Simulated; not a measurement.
# The substitutional impurity F_N in GaN (P6_3mc) at charge −1, part 2 of 2

How does the lattice of GaN (P6_3mc) respond to F_N at charge −1, and which states lie at the filling edge? The model is a cell of 72 host atoms with 1 N taken out and 1 F put in.

Plane-wave PAW DFT, r2SCAN; relaxation and single points of a defect supercell at fixed charge in a uniform background.

So far: Starting point; Relaxation, r2SCAN.

## Step 2: Relaxation, r2SCAN (continued)

Level of this step: plane-wave PAW DFT, r2SCAN; relaxation of all atoms of a defect supercell at fixed charge in a uniform background; PAW set soft_1.

Step by step:

```csv
step,energy less that of the first step (eV),largest force component (eV/Å)
1,0.0000,2.3016
2,-1.5020,0.9624
3,-2.1741,1.3202
4,-2.6705,1.5464
5,-3.0854,0.9652
6,-3.3924,0.7402
7,-3.6312,0.8123
8,-3.7507,0.4834
9,-3.8415,0.8911
10,-3.9166,0.1863
11,-3.9221,0.1315
12,-3.9139,0.2121
13,-3.9261,0.0163
```

Relaxation step 12 was tried and not accepted.

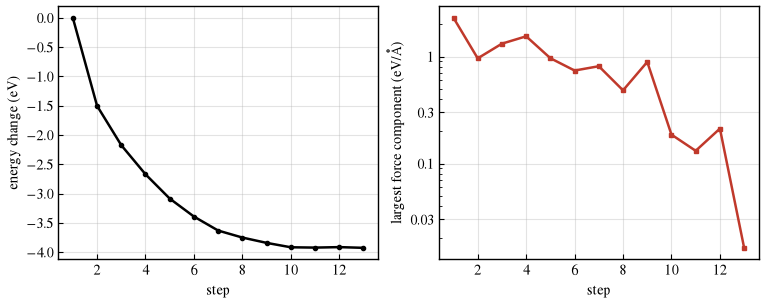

Energy and largest force along the relaxation.

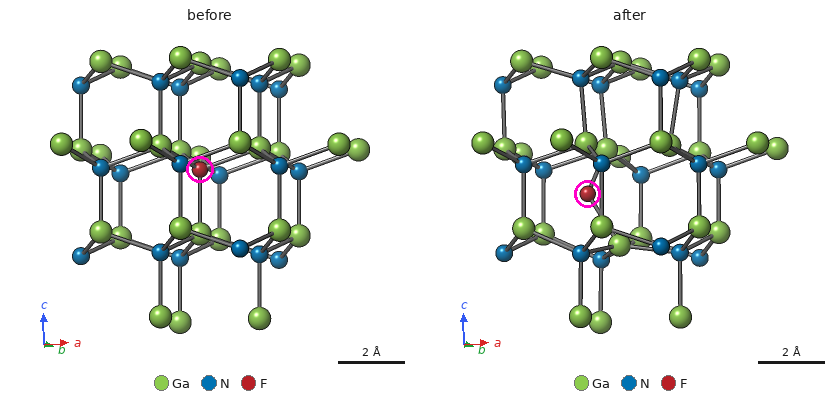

Before and after: the atoms that start within 5 Å of the centre. F35, which moves most, is ringed if it is among them.

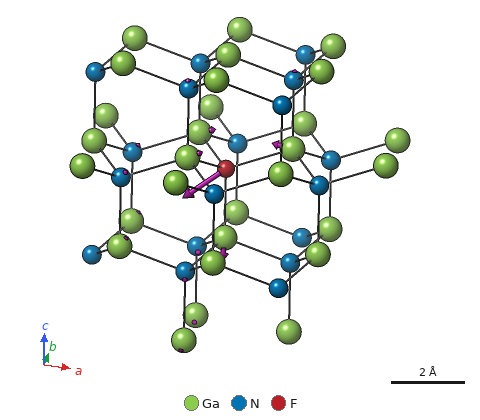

Displacements in the relaxation from the typed sites near the centre, scaled, the mean shift taken out; the longest in the cell stands for 1.27 Å.

The atoms that moved most (Å, from the sites as typed, ahead of the random displacement, the mean shift of all atoms taken out):

```csv
atom,dx,dy,dz,length
F35,-0.895,-0.491,-0.760,1.273
Ga33,-0.024,-0.013,-0.392,0.392
Ga58,-0.283,-0.122,0.066,0.315
Ga34,0.174,0.081,0.047,0.198
Ga26,0.135,0.078,0.065,0.169
N36,-0.032,0.071,-0.099,0.126
N28,0.043,-0.063,-0.090,0.118
N32,0.007,-0.029,0.103,0.107
```

The largest force component ends at 0.0163 eV/Å, within the tolerance of 0.02 eV/Å. The energy fell by 3.93 eV, counted from the randomly displaced start.

Neighbours of F35 at the end:

```csv
atom,distance (Å)
Ga33,1.871
Ga34,2.142
Ga26,2.194
N11,2.479
N3,2.505
N36,2.540
N28,2.562
Ga9,2.571
Ga1,2.603
```

## Step 3: Levels and charges at this geometry

The relaxed structure is kept and the sampling changed to a 2×2×2 shifted mesh. This run also reports how far each state near the gap is spread, and the spin density at the nuclei.

The sampling is now a 2×2×2 shifted mesh.

Contents of qm1_M1.point/input.yaml:

```yaml
crystal:
  checkpoint: "../qm1_M1.relax.run"
  host: checkpoint
total_charge: -1
basis:
  ecutwfc: 500
  xc_grid: 2
hamiltonian:
  xc: r2scan
  pseudopotentials: { kind: paw, paw: { folder: soft_1 } }
kpoints:
  mp_grid: { grid: [2, 2, 2], shift: [0.5, 0.5, 0.5] }
magnetization:
  spin_polarized: true
  initial_magnetization: 1
  spin_locking: { lock_magnetization: hard }
scf:
  occupations: { method: fermi_dirac, width: 0.01 }
  max_iter: 100
output:
  forces: true
  eigenvalues: true
  charged_corrections:
    epsilon: [5.83, 5.83, 6.02]
    static_epsilon: [10.1, 10.1, 11.19]
    defect_position: [0.555556, 0.444444, 0.437947]
  eigenstates: { localisation: true }
  populations: true
  efg: {}
  band_densities: [{ bands: [v1, v1] }, { bands: [c1, c1] }]
  write_density: true
  write_potential: true
  volumetric_format: npy
checkpoint:
  read: "../qm1_M1.relax.run"
  write: "../qm1_M1.point.run"
  compress: false
  write_wavefunctions: false
  write_every: 100000
```

Run with:

```bash
dft run input.yaml --threads 4 --pin off --max-ram 15073MiB --backend cpu --events-out ev --progress --plain --runs-dir out
```

Numbers of over 12 decimals in the logs are rounded to 6 here.

The program printed:

```text
[...]
crystal.checkpoint: the structure is that of <dir>, a `relax` run, at its step 13: its result, under r2scan at a charge of -1 e; 72 atoms read, 0 with a starting moment; crystal.structure_sha256 for this input is
[...]
Crystal: 72 atoms, lattice volume = 818.845 Å³
Basis set: ecut = 500 eV, 20899 PW (Γ), exchange–correlation on 144×144×160 points (8 copies of the dense FFT grid, shifted against one another)
Bands: 398, of which v1, the nominal top of the filled ones, is band 326 counted from 1 (325 counted from 0)
Symmetry: 1 space group operations
[...]
k-points: 4 of 8 (time reversal used)
[...]
Stability of the state it starts from, as read at its close in the collinear treatment: not read, because the mixer in use, unlike msr1, does not test its closes by its own steps (another_mixer); its run was given moments
Starting moments: Σ|m| = 1 μB on 72 of 72 sites; this step starts from the density that it was given
[...]
SCF iter  11: F=-150758.675713 eV  HF=-150758.675713 eV  |F-HF|=6.40e-10  |Δ(HF+E_count)|=   1.16e-8  Δρ=8.61e-7 (↑8.36e-7 ↓8.61e-7)  dr2=1.25e-8  dr2_τ=1.01e-10  dr2_m=3.34e-10  M=1.000 μB ∫|m|=1.163 μB  ethr=8.31e-12  ⟨swp⟩=6.0  Hψ=14969  notcnv=0
SCF 1 converged in 11 iterations: F = -150758.675713 eV  dr2 = 1.25e-8
[...]
this state was not tested for a lower state beside it, because the mixer in use, unlike msr1, does not test its closes by its own steps (another_mixer; see scf.mixing.algorithm and scf.lower_state_search)
SCF converged after 11 iterations
Magnetization: 1.0000 μB (326.0000 up, 325.0000 down)
Absolute magnetization: 1.1401 μB (∫|ρ↑−ρ↓|, with the PAW one-centre terms)
[...]
Per-site moments (μB) at R_I (Å): [(0.00015124, 0.807540), (0.000211663, 0.806899), (0.00411092, 0.795228), [... 69 left out ...]
Free energy (F): -150758.675713 eV
[...]
Internal energy: -150758.675713 eV  (E = F + TS)
E sigma→0 (E₀):  -150758.675713 eV
Fermi energy:    12.543771 (↑ 12.598980, ↓ 11.511464) eV
[...]
--- Forces (eV/Å), atoms counted from 1 ---
  atom   1  Ga    -0.00680812     0.02262210    -0.07505684
  atom   2  Ga    -0.05305972     0.04854670     0.02893920
  atom   3  N      0.04073198     0.07494378     0.00329724
  [... 7 atoms left out ...]
  atom  11  N     -0.00426291    -0.00021463     0.00118216
  [... 14 atoms left out ...]
  atom  26  Ga     0.02835836    -0.06450172     0.02032857
  [... 6 atoms left out ...]
  atom  33  Ga    -0.00328077    -0.00697519    -0.02845564
  atom  34  Ga    -0.15866509    -0.02708427     0.02227226
  atom  35  F      0.05610231    -0.03847977     0.01972945
  [... 22 atoms left out ...]
  atom  58  Ga     0.18509253    -0.04423214     0.01839829
  atom  59  N      0.01923300     0.00182063     0.01501967
  atom  60  N     -0.02959600     0.00508126     0.00959072
  [... 6 atoms left out ...]
  atom  67  N     -0.02123582    -0.07449956     0.02931830
  [... 5 atoms left out ...]
  max |Σ_I F_I| component: 2.77e-3 eV/Å
--- PAW observables at the nuclei: V_zz in 10²¹ V/m², potentials from the cell's mean, atoms counted from 1 ---
  [... 4 lines on atoms farther from the defect left out ...]
  atom   3  N  V_zz =    -0.768167   η = 0.7871   by run symmetry: allowed
            electrostatic potential = -518.119213 V   contact ρ = 1412.726786 e/Å³   contact ρ_s (e/Å³): all electrons +0.097421, valence +0.098121
  [... 14 lines on atoms farther from the defect left out ...]
  atom  11  N  V_zz =    -0.672031   η = 0.9674   by run symmetry: allowed
[...]
atom  26  Ga V_zz =    +6.985301   η = 0.0399   by run symmetry: allowed
[...]
atom  33  Ga V_zz =   +17.097610   η = 0.0510   by run symmetry: allowed
[...]
atom  34  Ga V_zz =    +7.204243   η = 0.1140   by run symmetry: allowed
[...]
atom  35  F  V_zz =    +6.967285   η = 0.4550   by run symmetry: allowed
[...]
atom  58  Ga V_zz =    -5.044710   η = 0.5507   by run symmetry: allowed
[...]
atom  59  N  V_zz =    -0.676891   η = 0.5646   by run symmetry: allowed
[...]
atom  60  N  V_zz =    +1.120540   η = 0.5630   by run symmetry: allowed
[...]
atom  67  N  V_zz =    -0.650431   η = 0.6362   by run symmetry: allowed
[...]
F Makov-Payne    = n/a  (the rows are of the electrons' constant alone; dft place-levels tells what screens the charge)
[...]
--- Band table (eV; the first three rows and the last of 8) ---
[...]
[... further k-points left out ...]
--- Löwdin populations: 72 sites ---
  site symbol       q [e]    m [muB]
     0     Ga     12.1518     0.0013
     1     Ga     12.1713     0.0026
     2      N      5.8087     0.0025
  [... 7 atoms left out ...]
    10      N      5.8088     0.0004
  [... 14 atoms left out ...]
    25     Ga     12.3644     0.2400
  [... 6 atoms left out ...]
    32     Ga     12.0648     0.0017
    33     Ga     12.3460     0.1807
    34      F      7.4375     0.0218
  [... 22 atoms left out ...]
    57     Ga     12.5854     0.1073
    58      N      5.8118     0.0272
    59      N      5.8210     0.0005
  [... 6 atoms left out ...]
    66      N      5.8173     0.0371
  [... 5 atoms left out ...]
  spilling = 0.001795 (of n_electrons = 651.000000)
--- Band densities, each state counted as filled ---
  window                                       electrons  max residual (eV)  cut levels
  bands: [v1, v1]                    1.000000 + 1.000000             2.1e-4           0
  bands: [c1, c1]                    1.000000 + 1.000000             2.0e-4           0
```

Elapsed: 8.6 min, on 4 threads of Arm Neoverse V1, shared host; peak memory 8 GiB.

The column dr2 measures how far the density is from self-consistency, as an energy; F and HF (Harris–Foulkes) agree once it is small.

Under r2SCAN at a 2×2×2 shifted mesh the largest force component on this structure is 0.19 eV/Å, so it isn't at rest in these settings.

From eigenstates.tsv, first k-point; energies on the run's zero. The participation number counts the atoms that a state is spread over, of 72; bands count from 0.

```csv
spin,band,energy (eV),occupation,participation,largest share on,share
down,319,8.846,1.00,41.3,N67,0.04
down,320,8.893,1.00,41.3,N44,0.04
down,321,8.909,1.00,40.5,N59,0.06
down,322,9.103,1.00,44.7,N3,0.04
down,323,9.159,1.00,36.9,N67,0.06
down,324,10.277,1.00,9.7,Ga58,0.25
down,325,13.020,0.00,15.4,Ga26,0.18
down,326,13.436,0.00,34.4,Ga34,0.10
down,327,13.611,0.00,38.3,Ga58,0.08
down,328,14.211,0.00,63.2,Ga33,0.03
down,329,14.339,0.00,63.3,Ga33,0.04
up,320,8.876,1.00,41.0,N44,0.04
up,321,8.892,1.00,40.2,N59,0.06
up,322,9.088,1.00,44.7,N3,0.04
up,323,9.142,1.00,37.4,N67,0.06
up,324,10.027,1.00,11.3,Ga58,0.21
up,325,12.316,1.00,10.5,Ga26,0.20
up,326,13.328,0.00,42.8,Ga34,0.07
up,327,13.564,0.00,41.3,Ga58,0.08
up,328,14.166,0.00,63.2,Ga33,0.03
up,329,14.316,0.00,63.1,Ga33,0.04
up,330,14.400,0.00,60.4,Ga58,0.03
```

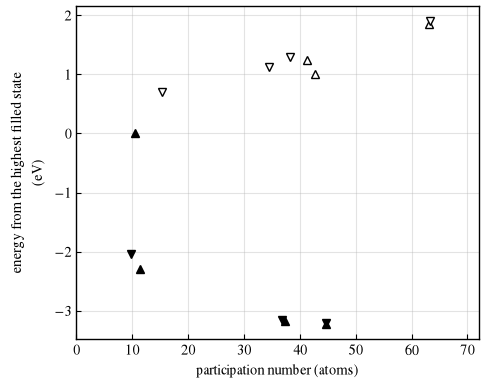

States next to the filling edge at the first k-point: energy against spread. Filled marks are occupied, open marks empty; triangles up and down are the spins.

Under r2SCAN at the first k-point of a 2×2×2 shifted mesh, the highest filled state is spin up, spread over 11 of 72 atoms, and the lowest empty one, 0.70 eV above it, is spin down, spread over 15 of 72 atoms.

Löwdin populations of the atoms near the centre, and their excess over far atoms of the same element, which can also hold differences between inequivalent host sites (the log counts sites from 0):

```csv
atom,distance from the centre (Å),electrons,excess
F35,1.27,7.438,-
Ga58,1.69,12.585,0.425
Ga34,1.86,12.346,0.185
Ga26,1.90,12.364,0.204
Ga33,2.35,12.065,-0.096
N59,3.14,5.812,-0.017
N11,3.16,5.809,-0.020
N3,3.16,5.809,-0.020
```

The largest moments in the atoms' spheres: N27 0.06, N43 0.06, Ga26 0.06, Ga34 0.04, N32 0.04, F35 0.03 μB.

Contact couplings A = (2/3) μ0 ge μB gN μN ρs / (2S h), for each element's most abundant magnetic isotope:

```csv
atom,isotope,distance from the centre (Å),contact spin density (e/Å³),A (MHz)
Ga26,69Ga,1.90,11.9,1900.1
Ga34,69Ga,1.86,8.55,1363.0
Ga58,69Ga,1.69,-1.74,-277.6
Ga42,69Ga,4.90,1.11,177.1
Ga18,69Ga,4.90,0.395,62.9
N27,14N,3.24,1.09,52.4
Ga13,69Ga,4.53,0.328,52.3
F35,19F,1.27,0.0823,51.3
Ga5,69Ga,4.55,0.321,51.2
Ga10,69Ga,4.89,0.313,49.9
```

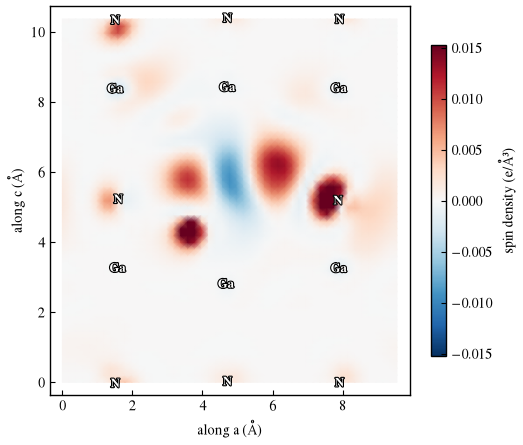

Spin density in the ac plane at fractional y = 0.444, through the centre, with atoms of Ga and N within 0.45 Å of it.

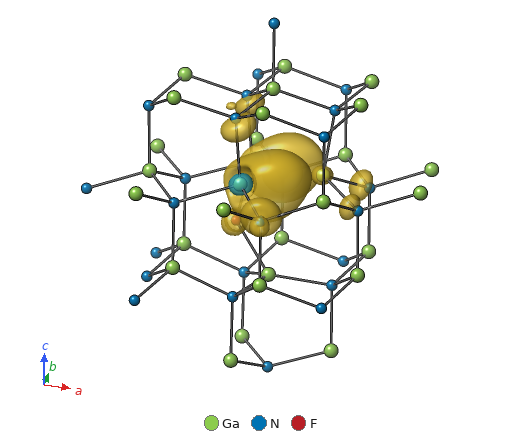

Surfaces of spin density = ±0.023 e/Å³, which hold about 50 % of the integral of its size. The two colours are the two signs. Atoms within 5.5 Å of the centre are drawn.

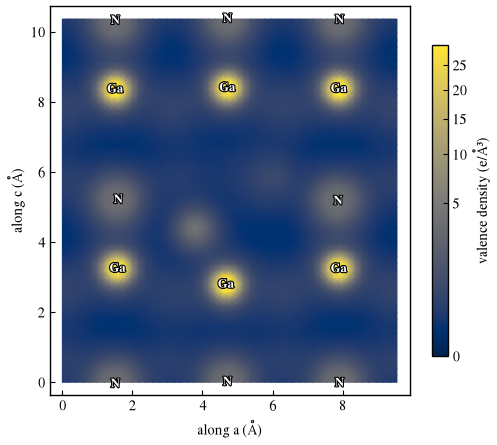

Valence density in the ac plane at fractional y = 0.444, through the centre, with atoms of Ga and N within 0.45 Å of it. It is the smooth field of the valence electrons, not physical close to the nuclei. The colour scale is stretched toward low values.

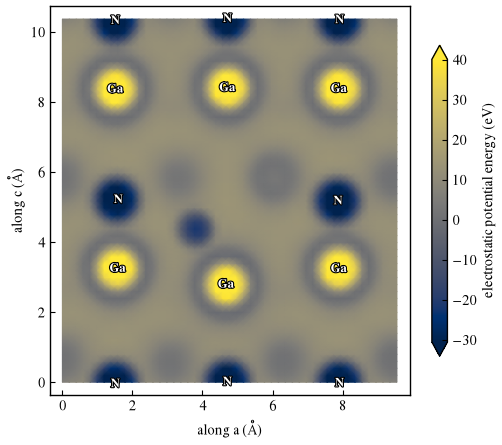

Electrostatic potential energy in the ac plane at fractional y = 0.444, through the centre, with atoms of Ga and N within 0.45 Å of it. With pseudopotentials it is smooth inside the atoms' cores, unlike the true potential.

From the caveats of place-levels on the r2SCAN run of this state at a 2×2×2 shifted mesh, each cut to its opening words:

- charge −1 (1 μB): it parts from the run at its places by a charge that spreads by about 1.8 Å along one vector (1.4 Å or more is wide), by its potential at epsilon [5.83, 5.83, [...]
- charge −1 (1 μB): a band-filling correction moves a carrier to the host's band edge, which changes its energy by -0.676 eV
- charge −1 (1 μB): its displacements don't fall off away from the defect: farther atoms stand 0.025 Å off the host's places
- charge −1 (1 μB): flagged: stability check not made

## Step 4: What came out

| Property | Result |
| --- | --- |
| charge | −1 |
| total moment | 1.00 μB, locked in the input |
| energy gained in the first finished relaxation of this state as set up | 3.93 eV, from the randomly displaced start |
| largest displacement from the ideal sites | 1.27 Å |
| neighbours of F35 | Ga 1.87, Ga 2.14, Ga 2.19, N 2.48, N 2.51, N 2.54, N 2.56, Ga 2.57 Å |
| move of F35 off its site | 1.27 Å |
| highest filled state at the first k-point | spin up, spread over 11 of 72 atoms |
| lowest empty state at the first k-point | 0.70 eV above it, spin down, spread over 15 of 72 atoms |

In words: At charge −1 the cell relaxes by 3.93 eV from its start (a figure that depends in part on that start) in its first finished relaxation; after the last one (r2SCAN) atoms stand up to 1.27 Å from the ideal sites; at the first k-point the highest filled state is spread over 11 of 72 atoms and the lowest empty one lies 0.70 eV above it. place-levels (r2SCAN) holds charge −1 at 1 μB, and puts (0/−1) at 2.80 eV (with band filling) above the valence top, with a gap of 2.35 eV. The energy fell by 3.926 eV from the randomly displaced start; against the sites as typed, F35 ends farthest off, by 1.27 Å, once the mean shift is taken out. F35 ends 1.27 Å from where it was put, so the defect's name tells the start alone. Against a neutral run at the same places, place-levels reads the difference in charge as wide (1.83 Å where it is widest against the cell, wide from 1.43 Å); the carrier so read can be that of either run. Under r2SCAN at a 2×2×2 shifted mesh, the place-levels run that reads this state adds a band-filling term of -0.68 eV, which it does where it finds carriers beyond a band edge of the host. What this leaves open: r2SCAN makes the gap too small and tends to spread out bound carriers; force components of up to 0.19 eV/Å remain in a run at the final settings.

[Logs are printed without paths, hosts, clocks, repeated set-up lines and the standing remarks that a program may print on its own settings, such as how far it seeks lower states.]

[Hosts, paths, dates, database ids (printed as entryN), source tags and the programs' standing remarks are cut or masked in the printed files.]

[A defect's name tells the site on which it was built; relaxed atoms can leave that site.]

[For some hosts the program warned that the k-mesh of the response run may be too coarse for force constants and the static dielectric constant; such warnings are not shown here.]
